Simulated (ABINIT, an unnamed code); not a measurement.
H4C (I-43m), treated twice.

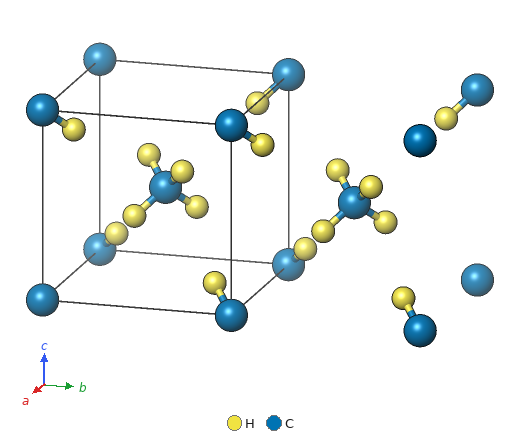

The structure (hydrogen yellow, carbon blue). Bonds to atoms that aren't drawn are left out. 1×2×1 conventional cells are drawn. Some periodic images of atoms are drawn too.

Symmetry: I-43m, No. 217, cubic system. Conventional cell: a = 4.958 Å, b = 4.958 Å, c = 4.958 Å, α = 90.00°, β = 90.00°, γ = 90.00°. Nearest to H lie 1 C at 1.09 Å. Nearest to C lie 4 H at 1.09 Å. Farther neighbours are not listed.

```
H C
1.0
    -2.47892    2.47892    2.47892
     2.47892   -2.47892    2.47892
     2.47892    2.47892   -2.47892
H C
4 1
Direct
  0.00000 0.00000 0.74631
  0.74631 0.00000 0.00000
  0.00000 0.74631 0.00000
  0.25369 0.25369 0.25369
  0.00000 0.00000 0.00000
```

The cell and positions are those that the Materials Project relaxed with its own functionals (PBE, PBE+U or r2SCAN), kept fixed.

The first (ABINIT, G0W0 on LDA, norm-conserving files, 4×4×4 mesh, 44 bands, screening to 114.3 eV, Godby-Needs plasmon pole) moved the gap on the mesh from 7.29 eV to 11.67 eV.

Q: What gap does the second give (unnamed code, G0W0 on LDA, PAW, 4×4×4 mesh, 44 bands, screening to 114.29 eV, contour deformation)?

11.59 eV, that is −0.08 eV from the first. These two treatments agree here; that need not hold for other pole counts or grids.

In the G0W0 run levels were corrected at 1 k point alone, so a gap called «on the mesh» is the least over those, and an edge elsewhere would be missed.

Wall times in the study that this comes from, which may hold more runs than are used here (LDA, H4C, 5 atoms), all on 1 thread of Arm Neoverse V2, shared host:

| program | run | k-mesh | cutoff | bands | empty bands | screening cutoff | frequencies | wall time |
| --- | --- | --- | --- | --- | --- | --- | --- | --- |
| unnamed code | G0W0 | 4×4×4 | 420 eV | – | 40 | 114.3 eV | contour deformation | 3.6 s |

Each time is that of one step. Some steps read the files of earlier runs, which need not all be listed here.

[Paths, hosts, dates, memory and timing lines, banners, echoed tables and standing remarks are left out of the program output.]

[Logs are printed without paths, hosts, clocks, repeated set-up lines and the standing remarks that a program may print on its own settings, such as how far it seeks lower states.]

[Runs of the session that timed out or met a known fault of the program may be left out.]

[Hosts, paths, dates, database ids (printed as entryN), source tags and the programs' standing remarks are cut or masked in the printed files.]

[G0W0 gaps are taken among the corrected bands and points alone; a level outside them can change the order at an edge.]

[Where the unnamed code stands beside ABINIT at settings called matched, ABINIT's density can come from a denser mesh and the files from another edition; pairs whose starting gaps differed by over 0.03 eV were left out, so agreement reads better than it is.]
